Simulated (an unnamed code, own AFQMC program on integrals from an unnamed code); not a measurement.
# NS (doublet): quantum Monte Carlo beside coupled cluster at distance N1–S2 = 3.267 Å, cc-pVDZ

Aim: compute NS (doublet) with auxiliary-field quantum Monte Carlo on the same integrals as coupled cluster, and set the energies side by side.

The runs use the unnamed code, Gaussian basis, and an in-house AFQMC program on its integrals; all values are calculated; cc-pVDZ, frozen cores.

The runs, in order: PBE (unrestricted); r2SCAN (unrestricted); PBE0 (unrestricted); B3LYP (unrestricted); wB97M-V (unrestricted); B2PLYP (unrestricted); Phaseless AFQMC, CISD trial on ROHF; CCSD(T) on UHF; CCSDT(Q) on UHF; Phaseless AFQMC, CISD trial on UHF.

7 further runs of the same task are left out: 1 for a known fault of the program, 6 that didn't finish. Runs told in other sessions of the task aren't counted.

### Step 1. The system

The geometry derives from a PBE0/def2-TZVP stationary point (not a proven minimum). One bond is set to the value named and the two fragments are kept rigid.

2 atoms, charge 0, spin multiplicity 2.

Atoms are counted from 1 here; the program's logs count them from 0.

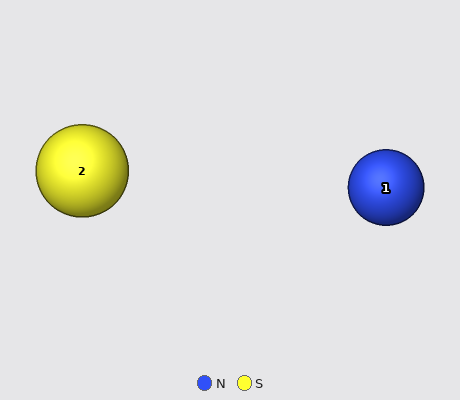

The structure; nitrogen blue, sulfur yellow; atoms are numbered from 1 in the order of the file.

### Step 2. PBE (unrestricted)

in.yaml reads:

```yaml
crystal:
  periodic: [false, false, false]
  atoms:
    - {symbol: N, position_ang: [0.000000, 0.000000, 0.000000]}
    - {symbol: S, position_ang: [0.000000, 0.000000, 3.267000]}
basis:
  gaussian: {orbitals: cc-pVDZ}
magnetization: {spin_polarized: true, initial_magnetization: 1}
hamiltonian: {xc: {name: PBE}}
output: {orbitals: {seedname: orbitals}}
```

Command:

```bash
$ dft run in.yaml --threads 1 --pin off --events-out ev --progress --plain --max-ram 1382MiB
```

Log:

```text
Functional definition: PBE
  name "PBE"
  cite "Perdew, Burke & Ernzerhof, Phys. Rev. Lett. 77, 3865 (1996) doi:10.1103/PhysRevLett.77.3865"
  parent pbe
  parameter kappa = 0.804
  parameter beta = 0.06672455060314922
  exchange = pbe_x(kappa = kappa, mu = beta*pi^2/3)
  correlation = pbe_c(beta = beta)
333 factors; integrals over basis functions are off by at most 1.3e-4 eV
mean field evaluation 1: about -12270.0407 eV, gradient 8.4e1 eV
mean field evaluation 2: about -11926.1130 eV, gradient 9.8e1 eV
mean field evaluation 4: about -12181.6589 eV, gradient 1.1e2 eV
mean field evaluation 8: about -12309.3041 eV, gradient 3.4e0 eV
mean field evaluation 16: about -12310.4000 eV, gradient 2.4e-5 eV
mean field evaluation 32: about -12311.8691 eV, gradient 3.3e-3 eV
mean field evaluation 64: about -12311.7608 eV, gradient 4.7e-4 eV
mean field evaluation 96: about -12310.2743 eV, gradient 9.7e-2 eV
mean field evaluation 128: about -12310.4986 eV, gradient 1.3e-1 eV
mean field -12311.86909056 eV, -452.4528437933 hartree, gradient 1.4e-6 eV, S^2 2.646542; 11 other end points of the search recorded, 0 dependent functions left out
reference -12311.86910979 eV, -452.4528445001 hartree; 12, 11 occupied and 20, 21 virtual orbitals, 333 factors
Total energy: -12311.86910979 eV, -452.4528445001 hartree
```

Run time: 3.2 s. Hardware: 1 thread of AMD EPYC 7R32 (Zen 2), shared host.

From the report: ⟨S²⟩ of the determinant 2.647 (pure doublet: 0.75). The determinant of PBE (⟨S²⟩ 2.65) is far from a pure spin state, so its energy mixes those of several spin states; that is harmless only where they are near-degenerate.

### Step 3. r2SCAN (unrestricted)

Edit in.yaml of step 2 so:

```diff
@@ -8,3 +8,2 @@
 magnetization: {spin_polarized: true, initial_magnetization: 1}
-hamiltonian: {xc: {name: PBE}}
-output: {orbitals: {seedname: orbitals}}
+hamiltonian: {xc: {name: r2SCAN}}
```

Same command.

Log, cut to the lines that bear on the results:

```text
Functional definition: r2SCAN
  name "r2SCAN"
  cite "Furness, Kaplan, Ning, Perdew & Sun, J. Phys. Chem. Lett. 11, 8208 (2020) doi:10.1021/acs.jpclett.0c02405"
  cite "Furness, Kaplan, Ning, Perdew & Sun, J. Phys. Chem. Lett. 11, 9248 (2020) doi:10.1021/acs.jpclett.0c03077"
  parent r2scan
[...]
333 factors; integrals over basis functions are off by at most 1.3e-4 eV
[...]
mean field -12317.19594037 eV, -452.6486019134 hartree, gradient 4.9e-6 eV, S^2 2.695633; 7 other end points of the search recorded, 0 dependent functions left out
reference -12317.19594573 eV, -452.6486021101 hartree; 12, 11 occupied and 20, 21 virtual orbitals, 333 factors
Total energy: -12317.19594573 eV, -452.6486021101 hartree
```

Run time: 3.3 s. Hardware: 1 thread of AMD EPYC 7R32 (Zen 2), shared host.

From the report: ⟨S²⟩ of the determinant 2.696 (pure doublet: 0.75). The determinant of r2SCAN (⟨S²⟩ 2.70) is far from a pure spin state, so its energy mixes those of several spin states; that is harmless only where they are near-degenerate.

### Step 4. PBE0 (unrestricted)

Edit in.yaml of step 3 so:

```diff
@@ -8,2 +8,3 @@
 magnetization: {spin_polarized: true, initial_magnetization: 1}
-hamiltonian: {xc: {name: r2SCAN}}
+hamiltonian: {xc: {name: PBE0}}
+output: {orbitals: {seedname: orbitals}}
```

Same command.

Log, cut to the lines that bear on the results:

```text
Functional definition: PBE0
  name "PBE0"
  cite "Adamo & Barone, J. Chem. Phys. 110, 6158 (1999) doi:10.1063/1.478522"
  cite "Perdew, Burke & Ernzerhof, Phys. Rev. Lett. 77, 3865 (1996) doi:10.1103/PhysRevLett.77.3865"
  parent pbe
[...]
333 factors; integrals over basis functions are off by at most 1.3e-4 eV
[...]
mean field -12313.19296088 eV, -452.5014951305 hartree, gradient 5.3e-6 eV, S^2 2.707400; 2 other end points of the search recorded, 0 dependent functions left out
reference -12313.19297538 eV, -452.5014956632 hartree; 12, 11 occupied and 20, 21 virtual orbitals, 333 factors
Total energy: -12313.19297538 eV, -452.5014956632 hartree
```

Run time: 1.2 s. Hardware: 1 thread of AMD EPYC 7R32 (Zen 2), shared host.

From the report: ⟨S²⟩ of the determinant 2.707 (pure doublet: 0.75). The determinant of PBE0 (⟨S²⟩ 2.71) is far from a pure spin state, so its energy mixes those of several spin states; that is harmless only where they are near-degenerate.

### Step 5. B3LYP (unrestricted)

Edit in.yaml of step 4 so:

```diff
@@ -8,3 +8,2 @@
 magnetization: {spin_polarized: true, initial_magnetization: 1}
-hamiltonian: {xc: {name: PBE0}}
-output: {orbitals: {seedname: orbitals}}
+hamiltonian: {xc: {name: B3LYP}}
```

The command is unchanged.

Log, cut to the lines that bear on the results:

```text
Functional definition: B3LYP
  name "B3LYP"
  cite "Stephens, Devlin, Chabalowski & Frisch, J. Phys. Chem. 98, 11623 (1994) doi:10.1021/j100096a001"
  cite "Becke, Phys. Rev. A 38, 3098 (1988) doi:10.1103/PhysRevA.38.3098"
  cite "Lee, Yang & Parr, Phys. Rev. B 37, 785 (1988) doi:10.1103/PhysRevB.37.785"
  cite "Vosko, Wilk & Nusair, Can. J. Phys. 58, 1200 (1980) doi:10.1139/p80-159"
[...]
333 factors; integrals over basis functions are off by at most 1.3e-4 eV
[...]
mean field -12319.07730868 eV, -452.7177409234 hartree, gradient 2.0e-6 eV, S^2 2.691450; 2 other end points of the search recorded, 0 dependent functions left out
reference -12319.07746112 eV, -452.7177465256 hartree; 12, 11 occupied and 20, 21 virtual orbitals, 333 factors
Total energy: -12319.07746112 eV, -452.7177465256 hartree
```

Wall time 1.1 s (1 thread of AMD EPYC 7R32 (Zen 2), shared host).

From the report: ⟨S²⟩ of the determinant 2.691 (pure doublet: 0.75). The determinant of B3LYP (⟨S²⟩ 2.69) is far from a pure spin state, so its energy mixes those of several spin states; that is harmless only where they are near-degenerate.

### Step 6. wB97M-V (unrestricted)

Edit in.yaml of step 5 so:

```diff
@@ -8,2 +8,3 @@
 magnetization: {spin_polarized: true, initial_magnetization: 1}
-hamiltonian: {xc: {name: B3LYP}}
+hamiltonian: {xc: {name: wB97M-V}}
+output: {orbitals: {seedname: orbitals}}
```

The command is unchanged.

Log, cut to the lines that bear on the results:

```text
Functional definition: wB97M-V
  name "wB97M-V"
  cite "Mardirossian & Head-Gordon, J. Chem. Phys. 144, 214110 (2016) doi:10.1063/1.4952647"
  cite "Becke, J. Chem. Phys. 107, 8554 (1997) doi:10.1063/1.475007"
  cite "Vydrov & Van Voorhis, J. Chem. Phys. 133, 244103 (2010) doi:10.1063/1.3521275"
  # Of w^i u^j: cxij and so on, Table III.
[...]
  gx(w, u) = 1 - cx + cx01*u + cx10*w
  gss(w, u) = css00 + css04*u^4 + css10*w + css20*w^2 + css43*w^4*u^3
  gos(w, u) = cos00 + cos10*w + (cos20 + cos21*u)*w^2 + (cos60 + cos61*u)*w^6
[...]
      + integral(e_c_pw_mod_opposite_spin*gos(b97_w_opposite, b97_u_opposite)) + vv10(b, c)
333 factors; integrals over basis functions are off by at most 1.3e-4 eV
81 factors; integrals over basis functions are off by at most 1.8e-5 eV
[...]
mean field -12317.65941659 eV, -452.6656343502 hartree, gradient 2.1e-6 eV, S^2 2.713465; 2 other end points of the search recorded, 0 dependent functions left out
reference -12317.65943806 eV, -452.6656351392 hartree; 12, 11 occupied and 20, 21 virtual orbitals, 333 factors
Total energy: -12317.65943806 eV, -452.6656351392 hartree
```

Wall time 4.3 s (1 thread of AMD EPYC 7R32 (Zen 2), shared host).

From the report: ⟨S²⟩ of the determinant 2.713 (pure doublet: 0.75). The determinant of wB97M-V (⟨S²⟩ 2.71) is far from a pure spin state, so its energy mixes those of several spin states; that is harmless only where they are near-degenerate.

### Step 7. B2PLYP (unrestricted)

Edit in.yaml of step 6 so:

```diff
@@ -8,3 +8,3 @@
 magnetization: {spin_polarized: true, initial_magnetization: 1}
-hamiltonian: {xc: {name: wB97M-V}}
-output: {orbitals: {seedname: orbitals}}
+hamiltonian: {xc: {name: B2PLYP}}
+correlation: {electrons: outside_noble_gas}
```

Launched as before.

Log, cut to the lines that bear on the results:

```text
Functional definition: B2PLYP
  name "B2PLYP"
  cite "Grimme, J. Chem. Phys. 124, 034108 (2006) doi:10.1063/1.2148954"
  cite "Becke, Phys. Rev. A 38, 3098 (1988) doi:10.1103/PhysRevA.38.3098"
  cite "Lee, Yang & Parr, Phys. Rev. B 37, 785 (1988) doi:10.1103/PhysRevB.37.785"
[...]
333 factors; integrals over basis functions are off by at most 1.3e-4 eV
[...]
mean field -12312.44716437 eV, -452.4740876142 hartree, gradient 2.5e-6 eV, S^2 2.728207; 6 other end points of the search recorded, 0 dependent functions left out
6 core orbitals not correlated: weight in the atoms' cores, before any rotation towards them, 1.000 or more for the frozen orbitals, at most 0.000 for the correlated occupied ones
reference -12312.44726153 eV, -452.4740911846 hartree; 6, 5 occupied and 20, 21 virtual orbitals, 333 factors
second order -5.13674823 eV of doubles, -0.00000000 eV of singles
Total energy: -12313.83418355 eV, -452.5250596288 hartree
```

Wall time 2.7 s (1 thread of AMD EPYC 7R32 (Zen 2), shared host).

From the report: ⟨S²⟩ of the determinant 2.728 (pure doublet: 0.75). The determinant of B2PLYP (⟨S²⟩ 2.73) is far from a pure spin state, so its energy mixes those of several spin states; that is harmless only where they are near-degenerate.

(Part 1 of 2 ends here.)
